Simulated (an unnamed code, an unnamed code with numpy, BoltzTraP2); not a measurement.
# Carriers in Cd2SeS, part 3 of 3

Aim: where do the bands of Cd2SeS have their extrema, how heavy are electrons and holes, and what Seebeck coefficient follows?

unnamed code; DFT PBEsol+D3(BJ), scalar-relativistic, plane waves, PAW.

So far, gap on the ground-state mesh (eV): step 2 (a first look on a coarse mesh) 0.560; step 3 (relaxing cell and atoms, k-mesh 9×9×6, smearing width 0.02 eV) 0.725; step 7 (k-mesh 9×9×4, smearing width 0.01 eV, other band count) 0.725.

## (8) Boltzmann transport at constant relaxation time

The bands are interpolated by star functions and summed on a fine mesh. With rigid bands and one relaxation time τ, the Seebeck coefficient is free of τ and the conductivities scale with it.

This step: DFT PBEsol+D3(BJ), scalar-relativistic, plane waves, PAW (unnamed code with numpy post-processing).

This step gave:

* hole density-of-states mass at 300 K: 1.56 m_e, all valleys
* electron density-of-states mass at 300 K: 0.0961 m_e, all valleys; rough where light
* gap used: 0.7253 eV

Rigid bands, constant relaxation time; rows that the mesh does not resolve are left out; y agrees with x. Transport, by row:

| T (K) | doping (cm^-3, + holes) | mu - E_VBM (eV) | S x (uV/K) | S z (uV/K) | sigma/tau x (1/(Ω m s)) | sigma/tau z (1/(Ω m s)) | kappa_e/tau x (W/(m K s)) | kappa_e/tau z (W/(m K s)) | S² sigma/tau x (W/(m K² s)) | S² sigma/tau z (W/(m K² s)) | R_H, B along z (cm³/C) | Lorenz number (1e-8 V²/K²) | conductivity mass (m_e) | minority/majority carriers | mean S with tau ~ 1/DOS (uV/K) |
| --- | --- | --- | --- | --- | --- | --- | --- | --- | --- | --- | --- | --- | --- | --- | --- |
| 300 | -3.00e20 | 1.587 | -13.8 | -13.1 | 2.72e19 | 3.02e19 | 1.99e14 | 2.18e14 | 5.15e9 | 5.17e9 | -0.0209 | 2.43 | 0.3 | 3.60e-28 | 0.3 |
| 300 | -1.00e20 | 1.253 | -20.1 | -20.6 | 1.29e19 | 1.41e19 | 9.38e13 | 1.04e14 | 5.18e9 | 5.98e9 | -0.0627 | 2.44 | 0.212 | 4.40e-22 | -4.3 |
| 300 | -3.00e19 | 1.014 | -36.1 | -38 | 5.36e18 | 5.72e18 | 3.81e13 | 4.03e13 | 6.99e9 | 8.25e9 | -0.209 | 2.36 | 0.154 | 1.50e-17 | -2 |
| 300 | 1.00e17 | 0.1602 | 750.5 | 748.3 | 3.70e15 | 1.48e15 | 2.02e10 | 8.11e9 | 2.08e9 | 8.30e8 | 166 | 1.82 | 0.951 | 2.40e-9 | 702.5 |
| 300 | 1.00e18 | 0.1005 | 552.1 | 550 | 3.70e16 | 1.48e16 | 2.02e11 | 8.12e10 | 1.13e10 | 4.48e9 | 16.6 | 1.82 | 0.951 | 2.40e-11 | 504.3 |
| 300 | 3.00e18 | 0.0717 | 457.7 | 455.7 | 1.11e17 | 4.45e16 | 6.08e11 | 2.44e11 | 2.33e10 | 9.23e9 | 5.53 | 1.83 | 0.951 | 2.60e-12 | 410 |
| 300 | 1.00e19 | 0.0393 | 354.9 | 353.2 | 3.70e17 | 1.48e17 | 2.04e12 | 8.16e11 | 4.67e10 | 1.85e10 | 1.64 | 1.84 | 0.951 | 2.20e-13 | 307.7 |
| 300 | 3.00e19 | 0.0073 | 262.9 | 261.8 | 1.11e18 | 4.42e17 | 6.23e12 | 2.47e12 | 7.68e10 | 3.03e10 | 0.533 | 1.87 | 0.952 | 2.20e-14 | 217 |
| 300 | 1.00e20 | -0.0359 | 168.5 | 168.3 | 3.67e18 | 1.46e18 | 2.18e13 | 8.46e12 | 1.04e11 | 4.13e10 | 0.147 | 1.97 | 0.96 | 1.20e-15 | 126.1 |
| 300 | 3.00e20 | -0.0952 | 98.9 | 96.4 | 1.06e19 | 4.20e18 | 6.89e13 | 2.62e13 | 1.04e11 | 3.91e10 | 0.0406 | 2.16 | 1 | 4.10e-17 | 61.2 |
| 300 | 1.00e21 | -0.2075 | 54.2 | 47.4 | 3.17e19 | 1.15e19 | 2.25e14 | 8.42e13 | 9.32e10 | 2.59e10 | 0.00898 | 2.38 | 1.13 | 1.60e-19 | 21.8 |
| 600 | -3.00e20 | 1.58 | -26.7 | -26.3 | 2.70e19 | 2.99e19 | 3.92e14 | 4.31e14 | 1.93e10 | 2.06e10 | -0.021 | 2.41 | 0.302 | 2.60e-14 | 2.1 |
| 600 | -1.00e20 | 1.245 | -41.4 | -42.3 | 1.27e19 | 1.40e19 | 1.82e14 | 1.99e14 | 2.18e10 | 2.49e10 | -0.0633 | 2.38 | 0.215 | 5.20e-11 | -6.1 |
| 600 | -3.00e19 | 1.001 | -72.3 | -74.2 | 5.18e18 | 5.53e18 | 6.99e13 | 7.51e13 | 2.70e10 | 3.05e10 | -0.212 | 2.25 | 0.16 | 1.90e-8 | -23.5 |
| 600 | -1.00e19 | 0.8594 | -122.9 | -125 | 2.07e18 | 2.17e18 | 2.56e13 | 2.72e13 | 3.13e10 | 3.39e10 | -0.638 | 2.07 | 0.134 | 8.90e-7 | -67 |
| 600 | -3.00e18 | 0.7576 | -203.4 | -205.1 | 6.83e17 | 7.11e17 | 7.82e12 | 8.29e12 | 2.83e10 | 2.99e10 | -2.12 | 1.92 | 0.122 | 2.10e-5 | -138.5 |
| 600 | -1.00e18 | 0.6878 | -290 | -291.3 | 2.36e17 | 2.45e17 | 2.62e12 | 2.76e12 | 1.98e10 | 2.08e10 | -6.36 | 1.86 | 0.118 | 2.50e-4 | -221.3 |
| 600 | -1.00e17 | 0.564 | -476.1 | -481.1 | 2.47e16 | 2.56e16 | 4.19e11 | 3.42e11 | 5.59e9 | 5.92e9 | -61.4 | 2.63 | 0.116 | 0.026 | -412.2 |
| 600 | 1.00e17 | 0.3758 | 589.7 | 305.6 | 4.24e15 | 2.09e15 | 9.37e11 | 7.58e11 | 1.48e9 | 1.95e8 | 36.6 | 41.5 | 0.821 | 0.027 | -637.2 |
| 600 | 1.00e18 | 0.258 | 642.9 | 634 | 3.50e16 | 1.38e16 | 5.02e11 | 2.64e11 | 1.45e10 | 5.53e9 | 13.1 | 2.52 | 1.01 | 2.80e-4 | 379.7 |
| 600 | 3.00e18 | 0.201 | 551.2 | 546.8 | 1.05e17 | 4.11e16 | 1.22e12 | 4.94e11 | 3.18e10 | 1.23e10 | 4.39 | 1.95 | 1.01 | 3.10e-5 | 468.3 |
| 600 | 1.00e19 | 0.1379 | 448.2 | 444.3 | 3.49e17 | 1.37e17 | 3.96e12 | 1.53e12 | 7.01e10 | 2.70e10 | 1.31 | 1.89 | 1.01 | 2.70e-6 | 389.1 |
| 600 | 3.00e19 | 0.0788 | 354.8 | 351 | 1.04e18 | 4.08e17 | 1.19e13 | 4.59e12 | 1.31e11 | 5.03e10 | 0.432 | 1.89 | 1.02 | 2.90e-7 | 298.1 |
| 600 | 1.00e20 | 0.0086 | 255.4 | 251.4 | 3.45e18 | 1.34e18 | 4.00e13 | 1.55e13 | 2.25e11 | 8.49e10 | 0.124 | 1.93 | 1.03 | 2.30e-8 | 199.7 |
| 600 | 3.00e20 | -0.0694 | 172.6 | 168.2 | 1.00e19 | 3.87e18 | 1.22e14 | 4.78e13 | 2.99e11 | 1.10e11 | 0.0372 | 2.03 | 1.06 | 1.70e-9 | 118.9 |
| 600 | 1.00e21 | -0.1935 | 101.1 | 101.7 | 3.10e19 | 1.15e19 | 3.99e14 | 1.64e14 | 3.17e11 | 1.19e11 | 0.00925 | 2.18 | 1.15 | 4.50e-11 | 58.4 |
| 900 | -1.00e20 | 1.231 | -62.3 | -63.5 | 1.24e19 | 1.36e19 | 2.59e14 | 2.83e14 | 4.82e10 | 5.49e10 | -0.0642 | 2.31 | 0.22 | 3.70e-7 | -11.6 |
| 900 | -3.00e19 | 0.9798 | -106.2 | -108.7 | 4.93e18 | 5.28e18 | 9.49e13 | 1.02e14 | 5.56e10 | 6.24e10 | -0.216 | 2.14 | 0.168 | 3.10e-5 | -44.6 |
| 900 | -1.00e19 | 0.8264 | -169.6 | -172.3 | 1.91e18 | 2.02e18 | 3.43e13 | 3.65e13 | 5.49e10 | 5.99e10 | -0.649 | 2 | 0.145 | 6.80e-4 | -102.3 |
| 900 | -3.00e18 | 0.7042 | -255.8 | -259.7 | 6.23e17 | 6.53e17 | 1.20e13 | 1.18e13 | 4.08e10 | 4.40e10 | -2.13 | 2.1 | 0.135 | 0.011 | -186.6 |
| 900 | -1.00e18 | 0.6166 | -323 | -336.4 | 2.34e17 | 2.44e17 | 8.46e12 | 5.92e12 | 2.45e10 | 2.76e10 | -5.71 | 3.56 | - | 0.092 | -268.8 |
| 900 | -1.00e17 | 0.5338 | -298.7 | -378.5 | 9.35e16 | 9.15e16 | 1.35e13 | 6.54e12 | 8.34e9 | 1.31e10 | -12.8 | 13.4 | - | 0.75 | -356.8 |
| 900 | 1.00e17 | 0.5111 | -239.6 | -365.8 | 7.59e16 | 7.10e16 | 1.61e13 | 7.68e12 | 4.36e9 | 9.49e9 | -14.2 | 19.9 | - | 0.75 | -380.1 |
| 900 | 1.00e18 | 0.4314 | 219.3 | -82.4 | 5.92e16 | 3.80e16 | 2.02e13 | 1.29e13 | 2.85e9 | 2.58e8 | -5.06 | 37.9 | - | 0.097 | -449 |
| 900 | 3.00e18 | 0.353 | 513.2 | 381.1 | 1.08e17 | 4.74e16 | 1.23e13 | 1.07e13 | 2.85e10 | 6.89e9 | 2.24 | 14.9 | 0.974 | 0.013 | -413.4 |
| 900 | 1.00e19 | 0.2599 | 496.6 | 481.7 | 3.31e17 | 1.30e17 | 8.91e12 | 5.95e12 | 8.16e10 | 3.01e10 | 1.1 | 3.33 | 1.07 | 0.0012 | 30.4 |
| 900 | 3.00e19 | 0.1731 | 411.1 | 410.3 | 9.83e17 | 3.81e17 | 1.74e13 | 8.24e12 | 1.66e11 | 6.42e10 | 0.378 | 2.04 | 1.08 | 1.30e-4 | 284 |
| 900 | 1.00e20 | 0.0738 | 310.8 | 312.1 | 3.25e18 | 1.26e18 | 5.46e13 | 2.39e13 | 3.14e11 | 1.22e11 | 0.111 | 1.91 | 1.09 | 1.10e-5 | 245.4 |
| 900 | 3.00e20 | -0.0276 | 222.9 | 225.8 | 9.55e18 | 3.67e18 | 1.63e14 | 7.17e13 | 4.74e11 | 1.87e11 | 0.035 | 1.94 | 1.11 | 9.70e-7 | 165.6 |
| 900 | 1.00e21 | -0.1714 | 138 | 147.8 | 3.00e19 | 1.15e19 | 5.31e14 | 2.41e14 | 5.72e11 | 2.52e11 | 0.00931 | 2.02 | 1.18 | 4.60e-8 | 92.1 |

Mean of the diagonal. The Seebeck coefficient by p-type doping:

| p-type doping (cm^-3) | 300 K (μV/K) | 600 K (μV/K) | 900 K (μV/K) |
| --- | --- | --- | --- |
| 1.0e17 | 750 | 495 | -282 |
| 1.0e18 | 551 | 640 | 119 |
| 3.0e18 | 457 | 550 | 469 |
| 1.0e19 | 354 | 447 | 492 |
| 3.0e19 | 262 | 354 | 411 |
| 1.0e20 | 168 | 254 | 311 |
| 3.0e20 | 98.1 | 171 | 224 |
| 1.0e21 | 52 | 101 | 141 |

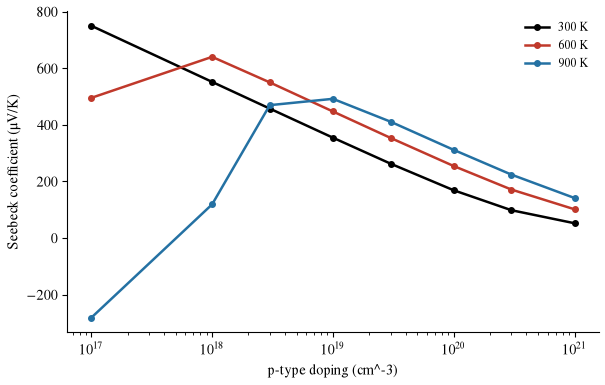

Seebeck coefficient, plotted against p-type doping.

The density of states has structure finer than the step of the table below, so its rows give means over 0.25 eV, whole bins alone (the curve runs from -1.5 to 2.22 eV). Peaks (eV: height): -1.240: 7.53.

The density of states by energy, zero at the valence-band maximum; means over each step:

| energy (eV) | density of states (states/eV/cell) |
| --- | --- |
| -1.25 | 5.25 |
| -1.00 | 3.60 |
| -0.75 | 2.13 |
| -0.50 | 1.48 |
| -0.25 | 0.967 |
| 0.00 | 0.169 |
| 0.25 | 0 |
| 0.50 | 0 |
| 0.75 | 0.00370 |
| 1.00 | 0.0189 |
| 1.25 | 0.0413 |
| 1.50 | 0.0722 |
| 1.75 | 0.114 |
| 2.00 | 0.172 |

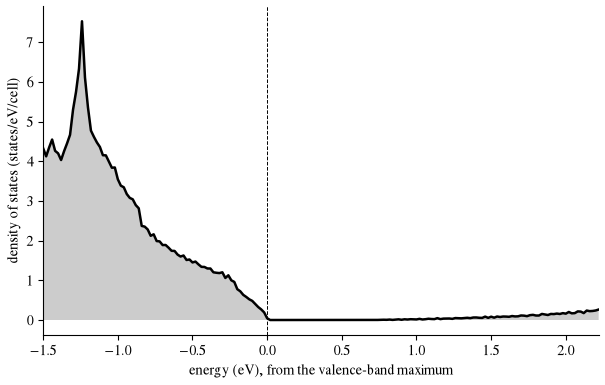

Density of states against energy.

The hot, lightly doped rows show conduction by both carriers. Its onset is set by the gap, which a semilocal level does not get right.

Settings: bands on 18×18×10 points, 1866 star functions (5 a point), sums on 99×99×50; no shift of the gap.

The thermal density-of-states mass of electrons, 0.096 mₑ, agrees with 0.087 mₑ from the curvature and the valley count.

## (9) The same bands in BoltzTraP2

BoltzTraP2 reads the same dense bands, as an independent check.

This step: DFT PBEsol+D3(BJ), scalar-relativistic, plane waves, PAW; rigid bands, constant relaxation time (BoltzTraP2 26.3.1).

Command:

```console
$ btp2 -vv -n 2 interpolate -m 8 -e -0.1 -E 0.1 boltztrap.boltztrap
$ btp2 -vv -n 2 integrate interpolation.bt2 300:1000:300
```

Numbers of over 12 decimals in the logs are rounded to 6 here.

The log of the run:

```text
[... loader messages cut ...]
INFO    │ successfully loaded a VASP calculation
INFO    │ Fermi energy: 0.296397
INFO    │ Number of independent second-order linear response tensors: 2
INFO    │ Nvalence (before BANDANA) = 62.0
INFO    │ BANDANA output
INFO    │ 26 0.120767 0.245573 True
INFO    │ 27 0.155931 0.251739 True
INFO    │ 28 0.183744 0.275255 True
INFO    │ 29 0.208139 0.283068 True
INFO    │ 30 0.212034 0.283068 True
INFO    │ 31 0.309722 0.444228 True
INFO    │ 32 0.370010 0.453395 True
INFO    │ Nvalence (after BANDANA chops off low and high lying bands) = 10.0
INFO    │ there are 330 irreducible k points in the input
INFO    │ 2640 irreducible k points have been requested
INFO    │ 12 unique rotations
INFO    │ 31680 total k points in the sphere
INFO    │ 2793 irreducible k points have been generated
INFO    │ the interpolation took 0.301 s
INFO    │ about to save the results to <dir>
INFO    │ saving the results took 0.0775 s
INFO    │ successfully loaded a BT2 calculation
INFO    │ Fermi energy: 0.296397
INFO    │ sucessfully loaded interpolation.bt2
INFO    │ rebuilding the bands took 0.317 s
INFO    │ computing the DOS took 0.123 s
INFO    │ smoothing the DOS took 0.00039 s
INFO    │ Temperatures: [300. 600. 900.]
INFO    │ Fermi level from DFT: 0.296397
INFO    │ Refined Fermi level: 0.296406
INFO    │ Intrinsic chemical potential for each T: [0.29640588 0.29640588 0.30229992]
INFO    │ Chemical potentials: [0.14725457 0.14772958 0.14820458 0.14867959 0.14915459 0.1496296
INFO    │  ...
INFO    │ computing the FD moments took 0.0956 s
INFO    │ trace output file: interpolation.trace
INFO    │ conductivity/seebeck output file: interpolation.condtens
INFO    │ Hall coefficient output file: interpolation.halltens
INFO    │ JSON output file: interpolation.btj
```

The job ended after 2.9 s (2 threads of AMD EPYC 9R45, shared host; peak memory 0.9 GiB).

Resolved: 1.6 or more steps of the interpolation mesh to the thermal or Fermi wavevector, and some 400 points in the thermal shell; interpolated between the rows of .condtens and .halltens to the stated doping; y agrees with x. Transport, by row:

| T (K) | doping (cm^-3, + holes) | mu - E_VBM (eV) | S x (uV/K) | S z (uV/K) | sigma/tau x (1/(Ω m s)) | sigma/tau z (1/(Ω m s)) | kappa_e/tau x (W/(m K s)) | kappa_e/tau z (W/(m K s)) | R_H xyz, B along z (cm³/C) | resolved by the mesh |
| --- | --- | --- | --- | --- | --- | --- | --- | --- | --- | --- |
| 300 | -1.00e21 | 2.107 | -0.6 | -2.1 | 5.66e19 | 6.12e19 | 4.37e14 | 4.32e14 | -0.0065 | yes |
| 300 | -3.00e20 | 1.587 | -17.6 | -18 | 2.86e19 | 3.14e19 | 1.86e14 | 2.12e14 | -0.0198 | no |
| 300 | -1.00e20 | 1.253 | -22.8 | -14.5 | 1.25e19 | 1.53e19 | 9.29e13 | 9.18e13 | -0.0645 | no |
| 300 | -3.00e19 | 1.015 | -31.8 | -40.2 | 5.88e18 | 5.56e18 | 3.45e13 | 4.07e13 | -0.191 | no |
| 300 | -1.00e19 | 0.8817 | -62.9 | -96.4 | 2.32e18 | 2.26e18 | 1.37e13 | 1.35e13 | -0.595 | no |
| 300 | -1.00e18 | 0.7468 | -196.3 | -206.2 | 2.80e17 | 3.03e17 | 1.42e12 | 1.16e12 | -5.93 | no |
| 300 | 1.00e18 | 0.1002 | 557.6 | 552.1 | 3.65e16 | 1.51e16 | 1.85e11 | 7.87e10 | 15.8 | yes |
| 300 | 1.00e19 | 0.0391 | 359 | 354.8 | 3.68e17 | 1.51e17 | 1.89e12 | 7.93e11 | 1.57 | yes |
| 300 | 3.00e19 | 0.007 | 264.5 | 262.5 | 1.12e18 | 4.53e17 | 5.91e12 | 2.41e12 | 0.52 | yes |
| 300 | 1.00e20 | -0.0359 | 166 | 166.3 | 3.68e18 | 1.49e18 | 2.19e13 | 8.40e12 | 0.148 | yes |
| 300 | 3.00e20 | -0.095 | 100.7 | 94.7 | 1.04e19 | 4.19e18 | 6.86e13 | 2.64e13 | 0.0404 | yes |
| 300 | 1.00e21 | -0.2075 | 54.6 | 49.1 | 3.20e19 | 1.15e19 | 2.24e14 | 8.39e13 | 0.00886 | yes |
| 600 | -1.00e21 | 2.102 | -17.2 | -13.1 | 5.77e19 | 5.99e19 | 8.56e14 | 8.58e14 | -0.00631 | yes |
| 600 | -3.00e20 | 1.581 | -27.2 | -25.8 | 2.72e19 | 3.02e19 | 3.91e14 | 4.30e14 | -0.0209 | yes |
| 600 | -1.00e20 | 1.245 | -41.3 | -41.9 | 1.25e19 | 1.40e19 | 1.84e14 | 1.97e14 | -0.0642 | no |
| 600 | -3.00e19 | 1.002 | -73.5 | -76.1 | 5.27e18 | 5.50e18 | 6.90e13 | 7.54e13 | -0.208 | no |
| 600 | -1.00e19 | 0.8614 | -124.2 | -127.9 | 2.06e18 | 2.15e18 | 2.58e13 | 2.69e13 | -0.637 | no |
| 600 | -1.00e18 | 0.6898 | -290.4 | -288.7 | 2.35e17 | 2.49e17 | 2.62e12 | 2.76e12 | -6.37 | no |
| 600 | 1.00e18 | 0.258 | 643.7 | 633.2 | 3.49e16 | 1.39e16 | 4.94e11 | 2.61e11 | 12.9 | yes |
| 600 | 1.00e19 | 0.1379 | 448.9 | 443.3 | 3.48e17 | 1.38e17 | 3.93e12 | 1.53e12 | 1.3 | yes |
| 600 | 3.00e19 | 0.0789 | 355.4 | 349.9 | 1.04e18 | 4.11e17 | 1.18e13 | 4.60e12 | 0.428 | yes |
| 600 | 1.00e20 | 0.0087 | 255.9 | 250.3 | 3.43e18 | 1.35e18 | 4.00e13 | 1.56e13 | 0.124 | yes |
| 600 | 3.00e20 | -0.0693 | 173.4 | 167.5 | 1.00e19 | 3.87e18 | 1.22e14 | 4.81e13 | 0.0372 | yes |
| 600 | 1.00e21 | -0.1935 | 101.1 | 101.8 | 3.10e19 | 1.14e19 | 3.97e14 | 1.64e14 | 0.00922 | yes |
| 900 | -1.00e21 | 2.092 | -28.2 | -20 | 5.76e19 | 5.90e19 | 1.30e15 | 1.25e15 | -0.00634 | yes |
| 900 | -3.00e20 | 1.57 | -40.1 | -38.7 | 2.68e19 | 2.96e19 | 5.75e14 | 6.27e14 | -0.0212 | yes |
| 900 | -1.00e20 | 1.231 | -61.8 | -63.6 | 1.24e19 | 1.36e19 | 2.62e14 | 2.84e14 | -0.0645 | yes |
| 900 | -3.00e19 | 0.9809 | -106.8 | -109.5 | 4.97e18 | 5.28e18 | 9.40e13 | 1.02e14 | -0.213 | no |
| 900 | -1.00e19 | 0.828 | -171.1 | -173.2 | 1.91e18 | 2.01e18 | 3.43e13 | 3.66e13 | -0.646 | no |
| 900 | -1.00e18 | 0.6184 | -324.5 | -335.9 | 2.34e17 | 2.44e17 | 8.39e12 | 5.93e12 | -5.71 | no |
| 900 | 1.00e18 | 0.4315 | 223.6 | -76.7 | 5.87e16 | 3.77e16 | 1.99e13 | 1.28e13 | -4.88 | yes |
| 900 | 1.00e19 | 0.26 | 497.2 | 481.4 | 3.30e17 | 1.30e17 | 8.81e12 | 5.89e12 | 1.09 | yes |
| 900 | 3.00e19 | 0.1732 | 411.6 | 409.6 | 9.80e17 | 3.82e17 | 1.73e13 | 8.25e12 | 0.376 | yes |
| 900 | 1.00e20 | 0.0739 | 311.2 | 311.4 | 3.24e18 | 1.26e18 | 5.44e13 | 2.40e13 | 0.111 | yes |
| 900 | 3.00e20 | -0.0275 | 223.3 | 225.4 | 9.53e18 | 3.67e18 | 1.62e14 | 7.19e13 | 0.0349 | yes |
| 900 | 1.00e21 | -0.1714 | 137.9 | 147.7 | 3.00e19 | 1.15e19 | 5.29e14 | 2.41e14 | 0.0093 | yes |

Where its mesh resolves the carriers it lies within 5 µV/K of the own sums, in the mean over directions.

## (10) Outcome

| Property | Result |
| --- | --- |
| gap | 0.725 eV, direct |
| valence-band maximum | Γ |
| conduction-band minimum | Γ |
| electron masses (mₑ) | 0.0866, 0.0866, 0.0879 |
| hole masses along [100], from the top branch down (mₑ) | 1.28, 0.0842 |
| hole masses along [001], from the top branch down (mₑ) | 1.83, 1.83 |
| Seebeck coefficient at 300 K, p-type 1e19 cm⁻³ (x, y, z) | 355, 355, 353 µV/K |

What this shows: Cd2SeS has a direct gap of 0.73 eV at this level, from Γ to Γ, with conductivity masses of 0.087 mₑ (from the curvature) for electrons and 0.95 mₑ (thermal average) for holes. The conduction valley is nearly isotropic. It turns non-parabolic quickly (1.2 per eV), so the mass rises with filling. The valence top is 2-fold degenerate, so holes have several branches whose masses depend on direction. At 1e20 cm⁻³ and 300 K the power factor over τ is larger for holes, by a factor of 15; equal relaxation times are assumed, which favours heavy bands. At low doping and high temperature, carriers excited across this gap cut the Seebeck coefficient and raise the Lorenz number. BoltzTraP2 and the finer own interpolation differ by 0 µV/K in the median over 20 shared points, 5 at most. In a two-band k·p picture mₑ/m* = 1 + E_P/E_g, which gives a Kane energy of 8 eV: the mass scales with the gap, so a level that opens the gap makes the electrons heavier. Between 1e17 and 1e18 cm⁻³ the Seebeck coefficient of holes falls by 198 µV/K, the (k/e) ln 10 = 198 µV/K a decade of a non-degenerate gas. The Lorenz number goes from 1.82 there (1.86 for one parabolic band at constant τ) to 2.38 at 1e21 cm⁻³, near the degenerate limit of 2.44, in 1e-8 V²/K². Semilocal functionals usually give gaps that are too small, and light masses that are too light along with them. Spin–orbit coupling is left out, which can shift and split bands of the heavier elements.

[Launcher and loader lines and one remark on files are left out of these logs.]

[Logs are printed without paths, hosts, clocks, repeated set-up lines and the standing remarks that a program may print on its own settings, such as how far it seeks lower states.]

[Hosts, paths, dates, database ids (printed as entryN), source tags and the programs' standing remarks are cut or masked in the printed files.]
